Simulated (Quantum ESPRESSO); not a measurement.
# Grüneisen parameters and expansion of ScF3 (Pm-3m), part 5 of 8

Which modes of ScF3 drive its thermal expansion?

Measurements to reproduce:
- volume expansion coefficient -24 1e-6/K near room temperature (given in “Descriptors for thermal expansion in solids”, 2017, arXiv:1701.03966)

Quantum ESPRESSO 7.5; DFT LDA, scalar-relativistic, plane waves, PseudoDojo norm-conserving pseudopotentials.

So far. Step 4 (Self-consistent run): On a basis chosen for the relaxed cell the pressure is -0.011 GPa, small enough for phonons. Step 5 (Born charges and dielectric tensor): The Born charges sum to zero within 3.2e-4 e; the rest is removed before use. Acoustic frequencies in this log differ from zero by the error of the sum rule, which ph.x does not impose.

### 6. Forces on a displaced cell

System of this step: ScF3. It takes space group P4mm (No. 99, tetragonal). Conventional cell: a = 7.941 Å, b = 7.941 Å, c = 7.941 Å, α = 90.00°, β = 90.00°, γ = 90.00°. Nearest to Sc lie 6 F at 1.97 to 2.01 Å. Nearest to Sc lie 6 F at 1.99 Å. Sc has 6 F at 1.99 Å nearest. Nearest to Sc lie 6 F at 1.99 Å. Farther neighbours and most contacts between anions are not listed.

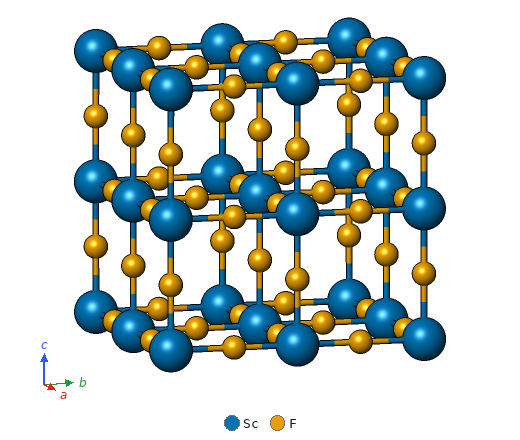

The cell of this step (scandium blue, fluorine orange). Some periodic images of atoms are drawn too.

Input file disp-00001.in:

```
&control
   calculation = 'scf'
   prefix = 'x'
   outdir = './tmp'
   pseudo_dir = './pseudo'
   tprnfor = .true.
   disk_io = 'none'
/
&system
   ibrav = 0
   nat = 32
   ntyp = 2
   ecutwfc = 84.0
   occupations = 'fixed'
   nbnd = 130
/
&electrons
   conv_thr = 1.0d-11
   mixing_beta = 0.7
   electron_maxstep = 100
/
ATOMIC_SPECIES
 Sc     44.9559  Sc.upf
 F      18.9984  F.upf
CELL_PARAMETERS angstrom
     7.940575924    0.000000000    0.000000000
     0.000000000    7.940575924    0.000000000
     0.000000000    0.000000000    7.940575924
ATOMIC_POSITIONS crystal
 Sc     0.002518709   0.000000000   0.000000000
 Sc     0.500000000   0.000000000   0.000000000
 Sc     0.000000000   0.500000000   0.000000000
 Sc     0.500000000   0.500000000   0.000000000
 Sc     0.000000000   0.000000000   0.500000000
 Sc     0.500000000   0.000000000   0.500000000
 Sc     0.000000000   0.500000000   0.500000000
 Sc     0.500000000   0.500000000   0.500000000
 F      0.250000000   0.000000000   0.000000000
 F      0.750000000   0.000000000   0.000000000
 F      0.250000000   0.500000000   0.000000000
 F      0.750000000   0.500000000   0.000000000
 F      0.250000000   0.000000000   0.500000000
 F      0.750000000   0.000000000   0.500000000
 F      0.250000000   0.500000000   0.500000000
 F      0.750000000   0.500000000   0.500000000
 F      0.000000000   0.250000000   0.000000000
 F      0.500000000   0.250000000   0.000000000
 F      0.000000000   0.750000000   0.000000000
 F      0.500000000   0.750000000   0.000000000
 F      0.000000000   0.250000000   0.500000000
 F      0.500000000   0.250000000   0.500000000
 F      0.000000000   0.750000000   0.500000000
 F      0.500000000   0.750000000   0.500000000
 F      0.000000000   0.000000000   0.250000000
 F      0.500000000   0.000000000   0.250000000
 F      0.000000000   0.500000000   0.250000000
 F      0.500000000   0.500000000   0.250000000
 F      0.000000000   0.000000000   0.750000000
 F      0.500000000   0.000000000   0.750000000
 F      0.000000000   0.500000000   0.750000000
 F      0.500000000   0.500000000   0.750000000
K_POINTS automatic
 2 2 2 0 0 0
```

The run is started by

```
> OMP_NUM_THREADS=1 mpirun -n 4 pw.x -nk 4 -in disp-00001.in > disp-00001.out
```

What it wrote:

```text
[banner, memory and clock lines left out]
Program PWSCF v.7.5

     Message from routine setup:
     using ibrav=0 with symmetry is DISCOURAGED, use correct ibrav instead

     G-vector sticks info

     bravais-lattice index     =            0
     lattice parameter (alat)  =      15.0055  a.u.
     unit-cell volume          =    3378.7232 (a.u.)^3
     number of atoms/cell      =           32
     number of atomic types    =            2
     number of electrons       =       256.00
     number of Kohn-Sham states=          130
     kinetic-energy cutoff     =      84.0000  Ry
     charge density cutoff     =     336.0000  Ry
     scf convergence threshold =      1.0E-11
     mixing beta               =       0.7000
     number of iterations used =            8  plain     mixing
     Exchange-correlation= SLA  PW   NOGX NOGC
                           (   1   4   0   0   0   0   0)

     celldm(1)=  15.005514  celldm(2)=   0.000000  celldm(3)=   0.000000
     celldm(4)=   0.000000  celldm(5)=   0.000000  celldm(6)=   0.000000

     crystal axes: (cart. coord. in units of alat)
               a(1) = (   1.000000   0.000000   0.000000 )
               a(2) = (   0.000000   1.000000   0.000000 )
               a(3) = (   0.000000   0.000000   1.000000 )

     reciprocal axes: (cart. coord. in units 2 pi/alat)
               b(1) = (  1.000000  0.000000  0.000000 )
               b(2) = (  0.000000  1.000000  0.000000 )
               b(3) = (  0.000000  0.000000  1.000000 )

     PseudoPot. # 1 for Sc read from file:
     ./pseudo/Sc.upf
     Pseudo is Norm-conserving + core correction, Zval = 11.0
     Using radial grid of 1622 points,  6 beta functions with:
                l(1) =   0
                l(2) =   0
                l(3) =   1
                l(4) =   1
                l(5) =   2
                l(6) =   2

     PseudoPot. # 2 for F  read from file:
     ./pseudo/F.upf
     Pseudo is Norm-conserving + core correction, Zval =  7.0
     Using radial grid of  824 points,  5 beta functions with:
                l(1) =   0
                l(2) =   0
                l(3) =   1
                l(4) =   1
                l(5) =   2

     atomic species   valence    mass     pseudopotential
     Sc               11.00    44.95590     Sc( 1.00)
     F                 7.00    18.99840     F ( 1.00)

      8 Sym. Ops. (no inversion) found

   Cartesian axes

     site n.     atom                  positions (alat units)
         1        Sc     tau(   1) = (   0.0025187   0.0000000   0.0000000  )
         2        Sc     tau(   2) = (   0.5000000   0.0000000   0.0000000  )
         3        Sc     tau(   3) = (   0.0000000   0.5000000   0.0000000  )
         4        Sc     tau(   4) = (   0.5000000   0.5000000   0.0000000  )
         5        Sc     tau(   5) = (   0.0000000   0.0000000   0.5000000  )
         6        Sc     tau(   6) = (   0.5000000   0.0000000   0.5000000  )
         7        Sc     tau(   7) = (   0.0000000   0.5000000   0.5000000  )
         8        Sc     tau(   8) = (   0.5000000   0.5000000   0.5000000  )
         9        F      tau(   9) = (   0.2500000   0.0000000   0.0000000  )
        10        F      tau(  10) = (   0.7500000   0.0000000   0.0000000  )
        11        F      tau(  11) = (   0.2500000   0.5000000   0.0000000  )
        12        F      tau(  12) = (   0.7500000   0.5000000   0.0000000  )
        13        F      tau(  13) = (   0.2500000   0.0000000   0.5000000  )
        14        F      tau(  14) = (   0.7500000   0.0000000   0.5000000  )
        15        F      tau(  15) = (   0.2500000   0.5000000   0.5000000  )
        16        F      tau(  16) = (   0.7500000   0.5000000   0.5000000  )
        17        F      tau(  17) = (   0.0000000   0.2500000   0.0000000  )
        18        F      tau(  18) = (   0.5000000   0.2500000   0.0000000  )
        19        F      tau(  19) = (   0.0000000   0.7500000   0.0000000  )
        20        F      tau(  20) = (   0.5000000   0.7500000   0.0000000  )
        21        F      tau(  21) = (   0.0000000   0.2500000   0.5000000  )
        22        F      tau(  22) = (   0.5000000   0.2500000   0.5000000  )
        23        F      tau(  23) = (   0.0000000   0.7500000   0.5000000  )
        24        F      tau(  24) = (   0.5000000   0.7500000   0.5000000  )
        25        F      tau(  25) = (   0.0000000   0.0000000   0.2500000  )
        26        F      tau(  26) = (   0.5000000   0.0000000   0.2500000  )
        27        F      tau(  27) = (   0.0000000   0.5000000   0.2500000  )
        28        F      tau(  28) = (   0.5000000   0.5000000   0.2500000  )
        29        F      tau(  29) = (   0.0000000   0.0000000   0.7500000  )
        30        F      tau(  30) = (   0.5000000   0.0000000   0.7500000  )
        31        F      tau(  31) = (   0.0000000   0.5000000   0.7500000  )
        32        F      tau(  32) = (   0.5000000   0.5000000   0.7500000  )

     number of k points=     6
                       cart. coord. in units 2pi/alat
        k(    1) = (   0.0000000   0.0000000   0.0000000), wk =   0.2500000
        k(    2) = (   0.0000000   0.0000000  -0.5000000), wk =   0.5000000
        k(    3) = (   0.0000000  -0.5000000  -0.5000000), wk =   0.2500000
        k(    4) = (  -0.5000000  -0.5000000  -0.5000000), wk =   0.2500000
        k(    5) = (  -0.5000000   0.0000000   0.0000000), wk =   0.2500000
        k(    6) = (  -0.5000000   0.5000000   0.0000000), wk =   0.5000000

     Dense  grid:   351339 G-vectors     FFT dimensions: (  90,  90,  90)

     Initial potential from superposition of free atoms

     starting charge     255.9817, renormalised to     256.0000
     Starting wfcs are  176 randomized atomic wfcs

     per-process dynamical memory:   727.4 Mb

     Self-consistent Calculation

     iteration #  1     ecut=    84.00 Ry     beta= 0.70
     Davidson diagonalization with overlap
     ethr =  1.00E-02,  avg # of iterations =  2.0

     total energy              =   -1956.48169987 Ry
     estimated scf accuracy    <       4.73568255 Ry

     iteration #  2     ecut=    84.00 Ry     beta= 0.70
     Davidson diagonalization with overlap
     ethr =  1.85E-03,  avg # of iterations =  5.7

     total energy              =   -1957.48507750 Ry
     estimated scf accuracy    <       5.91940120 Ry

     iteration #  3     ecut=    84.00 Ry     beta= 0.70
     Davidson diagonalization with overlap
     ethr =  1.85E-03,  avg # of iterations =  4.0

     total energy              =   -1958.72392733 Ry
     estimated scf accuracy    <       0.02092450 Ry

     iteration #  4     ecut=    84.00 Ry     beta= 0.70
[...]
estimated scf accuracy    <       0.01104859 Ry

     iteration #  6     ecut=    84.00 Ry     beta= 0.70
     Davidson diagonalization with overlap
     ethr =  4.32E-06,  avg # of iterations =  5.3

     total energy              =   -1958.76527926 Ry
     estimated scf accuracy    <       0.00251877 Ry

     iteration #  7     ecut=    84.00 Ry     beta= 0.70
     Davidson diagonalization with overlap
     ethr =  9.84E-07,  avg # of iterations =  3.3

     total energy              =   -1958.76537955 Ry
     estimated scf accuracy    <       0.00030644 Ry

     iteration #  8     ecut=    84.00 Ry     beta= 0.70
     Davidson diagonalization with overlap
     ethr =  1.20E-07,  avg # of iterations =  6.0

     total energy              =   -1958.76558098 Ry
     estimated scf accuracy    <       0.00022797 Ry

     iteration #  9     ecut=    84.00 Ry     beta= 0.70
     Davidson diagonalization with overlap
     ethr =  8.90E-08,  avg # of iterations =  2.8

     total energy              =   -1958.76558876 Ry
     estimated scf accuracy    <       0.00003061 Ry

     iteration # 10     ecut=    84.00 Ry     beta= 0.70
     Davidson diagonalization with overlap
     ethr =  1.20E-08,  avg # of iterations =  5.3

     total energy              =   -1958.76560818 Ry
     estimated scf accuracy    <       0.00000791 Ry

     iteration # 11     ecut=    84.00 Ry     beta= 0.70
     Davidson diagonalization with overlap
     ethr =  3.09E-09,  avg # of iterations =  2.0

     total energy              =   -1958.76560775 Ry
     estimated scf accuracy    <       0.00000242 Ry

     iteration # 12     ecut=    84.00 Ry     beta= 0.70
     Davidson diagonalization with overlap
     ethr =  9.47E-10,  avg # of iterations =  4.3

     total energy              =   -1958.76560819 Ry
     estimated scf accuracy    <       0.00000016 Ry

     iteration # 13     ecut=    84.00 Ry     beta= 0.70
     Davidson diagonalization with overlap
     ethr =  6.43E-11,  avg # of iterations =  5.0

     total energy              =   -1958.76560826 Ry
     estimated scf accuracy    <       0.00000001 Ry

     iteration # 14     ecut=    84.00 Ry     beta= 0.70
     Davidson diagonalization with overlap
     ethr =  3.98E-12,  avg # of iterations =  5.8

     total energy              =   -1958.76560826 Ry
     estimated scf accuracy    <          1.3E-09 Ry

     iteration # 15     ecut=    84.00 Ry     beta= 0.70
     Davidson diagonalization with overlap
     ethr =  5.03E-13,  avg # of iterations =  4.2

     total energy              =   -1958.76560826 Ry
     estimated scf accuracy    <          3.3E-10 Ry

     iteration # 16     ecut=    84.00 Ry     beta= 0.70
     Davidson diagonalization with overlap
     ethr =  1.30E-13,  avg # of iterations =  4.7

     total energy              =   -1958.76560826 Ry
     estimated scf accuracy    <          5.6E-11 Ry

     iteration # 17     ecut=    84.00 Ry     beta= 0.70
     Davidson diagonalization with overlap
     ethr =  1.00E-13,  avg # of iterations =  2.3

     End of self-consistent calculation

          k = 0.0000 0.0000 0.0000 ( 43819 PWs)   bands (ev):

   -45.4972 -45.4912 -45.4911 -45.4911 -45.4852 -45.4851 -45.4851 -45.4791
   -25.0043 -25.0032 -25.0032 -24.9978 -24.9963 -24.9963 -24.9963 -24.9961
   -24.9961 -24.9901 -24.9894 -24.9894 -24.4986 -24.4981 -24.4981 -24.4934
   -24.4928 -24.4928 -24.4927 -24.4926 -24.4926 -24.4876 -24.4873 -24.4873
   -20.0171 -19.9169 -19.9155 -19.9154 -19.8175 -19.8160 -19.8160 -19.7378
   -19.7367 -19.7316 -19.7305 -19.7303 -18.8066 -18.8066 -18.8056 -18.8008
   -18.8008 -18.8007 -18.8006 -18.8006 -18.7982 -18.7951 -18.7951 -18.7918
    -3.5439  -3.5418  -3.5417  -3.5404  -3.5366  -3.5352  -3.5352  -3.5037
    -3.5020  -3.5017  -3.4950  -3.4939  -2.8223  -2.8223  -2.8209  -2.7634
    -2.7634  -2.7620  -2.1131  -2.1131  -2.1119  -1.8843  -1.8843  -1.8833
    -1.8833  -1.8833  -1.8814  -1.6800  -1.6800  -1.6730  -1.6461  -1.6461
    -1.6445  -1.5876  -1.5876  -1.5857  -1.5856  -1.5856  -1.5856  -1.5647
    -1.5647  -1.5613  -1.5613  -1.5613  -1.5613  -1.3631  -1.3631  -1.3631
    -1.3631  -1.3574  -1.3574  -1.1087  -1.1076  -1.1076  -0.9747  -0.9738
    -0.9738  -0.9259  -0.9259  -0.9259  -0.9254  -0.9248  -0.9248  -0.9121
    -0.9120  -0.9120  -0.3635  -0.3623  -0.3623  -0.3582  -0.3560  -0.3560
     6.0372   6.0377

          k = 0.0000 0.0000-0.5000 ( 43844 PWs)   bands (ev):

[...]
6.0595   6.0598

          k = 0.0000-0.5000-0.5000 ( 44004 PWs)   bands (ev):

[...]
6.5338   6.5379

          k =-0.5000-0.5000-0.5000 ( 43976 PWs)   bands (ev):

[...]
6.9166   6.9180

          k =-0.5000 0.0000 0.0000 ( 43844 PWs)   bands (ev):

[...]
6.0591   6.0598

          k =-0.5000 0.5000 0.0000 ( 44004 PWs)   bands (ev):

[...]
-2.7362  -2.7220  -2.7197  -2.7046  -2.6949  -2.6764  -2.6761  -2.6683
    -2.6663  -2.6599  -2.6574  -2.5976  -2.4910  -2.4743  -2.4719  -2.4604
    -2.3498  -2.3371  -2.3357  -2.3222  -2.0887  -2.0481  -2.0471  -2.0320
    -2.0162  -1.9985  -1.9972  -1.9834  -1.9752  -1.9736  -1.9665  -1.9615
    -1.3202  -1.2866  -1.2834  -1.2599  -1.2535  -1.2526  -1.2492  -1.2478
    -1.2143  -1.2142  -1.2120  -1.2116  -1.1665  -1.1505  -1.1484  -1.1248
    -0.8045  -0.7629  -0.7624  -0.7498  -0.7478  -0.7368  -0.7349  -0.7269
    -0.7138  -0.7122  -0.6998  -0.6916  -0.5875  -0.5748  -0.5729  -0.5549
     6.5297   6.5459

     highest occupied, lowest unoccupied level (ev):    -0.3560    6.0372

!    total energy              =   -1958.76560826 Ry
     estimated scf accuracy    <          8.4E-12 Ry

     The total energy is the sum of the following terms:
     one-electron contribution =   -1258.04436703 Ry
     hartree contribution      =     728.11944128 Ry
     xc contribution           =    -388.18502236 Ry
     ewald contribution        =   -1040.65566015 Ry

     convergence has been achieved in  17 iterations

     Forces acting on atoms (cartesian axes, Ry/au):

     atom    1 type  1   force =    -0.01531552    0.00000000    0.00000000
     atom    2 type  1   force =     0.00757873    0.00000000    0.00000000
     atom    3 type  1   force =    -0.00057978    0.00000000    0.00000000
     atom    4 type  1   force =     0.00051884    0.00000000    0.00000000
     atom    5 type  1   force =    -0.00057978    0.00000000    0.00000000
     atom    6 type  1   force =     0.00051884    0.00000000    0.00000000
     atom    7 type  1   force =    -0.00018265    0.00000000    0.00000000
     atom    8 type  1   force =     0.00017447    0.00000000    0.00000000
     atom    9 type  2   force =     0.00429876    0.00000000    0.00000000
     atom   10 type  2   force =     0.00341720    0.00000000    0.00000000
     atom   11 type  2   force =    -0.00000018    0.00000000    0.00000000
     atom   12 type  2   force =    -0.00001548    0.00000000    0.00000000
     atom   13 type  2   force =    -0.00000018    0.00000000    0.00000000
     atom   14 type  2   force =    -0.00001548    0.00000000    0.00000000
     atom   15 type  2   force =     0.00000194    0.00000000    0.00000000
     atom   16 type  2   force =    -0.00000426    0.00000000    0.00000000
[...]
atom   25 type  2   force =     0.00060015    0.00000000   -0.00003570
     atom   26 type  2   force =    -0.00056307    0.00000000   -0.00000548
     atom   27 type  2   force =     0.00007772    0.00000000    0.00000285
     atom   28 type  2   force =    -0.00006868    0.00000000   -0.00000122
     atom   29 type  2   force =     0.00060015    0.00000000    0.00003570
     atom   30 type  2   force =    -0.00056307    0.00000000    0.00000548
     atom   31 type  2   force =     0.00007772    0.00000000   -0.00000285
     atom   32 type  2   force =    -0.00006868    0.00000000    0.00000122

     Total force =     0.018061     Total SCF correction =     0.000016
     Message from routine punch:
     Nothing written, as per user request (disk_io='none')
```

Wall time 12 min (4 MPI ranks of Arm Neoverse V1, shared host).

This step gave:

```
gap on the k-mesh : 6.393 eV
```

Force (size) by element, in eV/Å:

```tsv
element	atoms	mean	spread (r.m.s.)	least	largest
Sc	8	0.082	0.132	0.004	0.394
F	24	0.014	0.027	0.000	0.111
```

The atoms with the largest values:

```tsv
atom	x, y, z (Å)	force (eV/Å)
Sc1	0.02, 0.00, 0.00	-0.394, 0.000, 0.000
Sc2	3.97, 0.00, 0.00	0.195, 0.000, 0.000
F9	1.99, 0.00, 0.00	0.111, 0.000, 0.000
F10	5.96, 0.00, 0.00	0.088, 0.000, 0.000
F25	0.00, 0.00, 1.99	0.015, 0.000, -0.001
F29	0.00, 0.00, 5.96	0.015, 0.000, 0.001
F19	0.00, 5.96, 0.00	0.015, 0.001, 0.000
F17	0.00, 1.99, 0.00	0.015, -0.001, 0.000
```

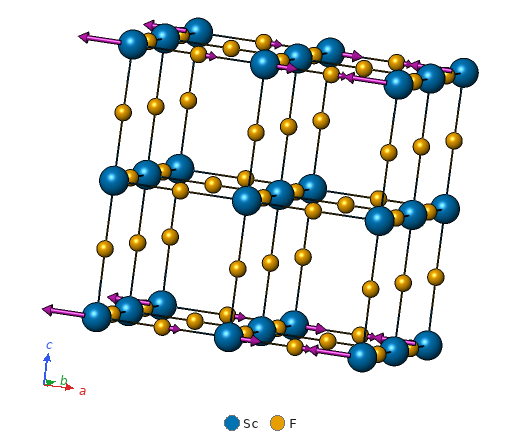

Force as arrows, the longest 0.394 eV/Å. Some periodic images of atoms are drawn too.

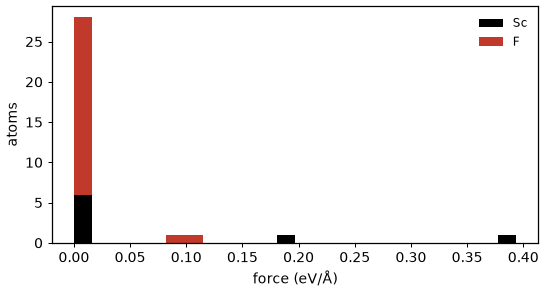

Force as a stacked histogram.

At this level the gap is 6.39 eV on the k-mesh of the self-consistent run, which can miss the band edges.

### 7. Forces on a displaced cell

One atom (for the harmonic constants) or a pair of atoms (for the cubic ones) is moved by a few hundredths of an ångström; the forces on all atoms give a column of force constants. The threshold is tight because the forces are small.

disp-00002.in, as its differences from disp-00001.in of step 6:

```diff
@@ -29,3 +29,3 @@
 ATOMIC_POSITIONS crystal
- Sc     0.002518709   0.000000000   0.000000000
+ Sc     0.000000000   0.000000000   0.000000000
  Sc     0.500000000   0.000000000   0.000000000
@@ -37,3 +37,3 @@
  Sc     0.500000000   0.500000000   0.500000000
- F      0.250000000   0.000000000   0.000000000
+ F      0.251780996   0.001780996   0.000000000
  F      0.750000000   0.000000000   0.000000000
```

The run is started by

```
> OMP_NUM_THREADS=1 mpirun -n 4 pw.x -nk 4 -in disp-00002.in > disp-00002.out
```

What it wrote:

```text
[banner, memory and clock lines left out]
Program PWSCF v.7.5

     Message from routine setup:
     using ibrav=0 with symmetry is DISCOURAGED, use correct ibrav instead

     G-vector sticks info

     bravais-lattice index     =            0
     lattice parameter (alat)  =      15.0055  a.u.
     unit-cell volume          =    3378.7232 (a.u.)^3
     number of atoms/cell      =           32
     number of atomic types    =            2
     number of electrons       =       256.00
[...]
atom    1 type  1   force =     0.00252415    0.00045064    0.00000000
     atom    2 type  1   force =     0.00291828    0.00039402    0.00000000
     atom    3 type  1   force =    -0.00000792   -0.00039210    0.00000000
[...]
atom   31 type  2   force =     0.00000091    0.00003200    0.00008362
     atom   32 type  2   force =     0.00000028    0.00003268   -0.00008471

     Total force =     0.011399     Total SCF correction =     0.000008
     Message from routine punch:
     Nothing written, as per user request (disk_io='none')
[key lines of the parts left out:]
!    total energy              =   -1958.76575061 Ry
convergence has been achieved in  16 iterations
```

The job ended after 14 min (4 MPI ranks).

[end of part 5 of 8]

[Logs are printed without paths, hosts, clocks, repeated set-up lines and the standing remarks that a program may print on its own settings, such as how far it seeks lower states.]

[Hosts, paths, dates, database ids (printed as entryN), source tags and the programs' standing remarks are cut or masked in the printed files.]

[A step with changed settings may run another functional than the one named; its input shows which.]

[Pressures of single members of a volume series are the stress at the run's cutoff; with an incomplete basis they can lie off −dE/dV of the same runs, and they are not shown converged.]
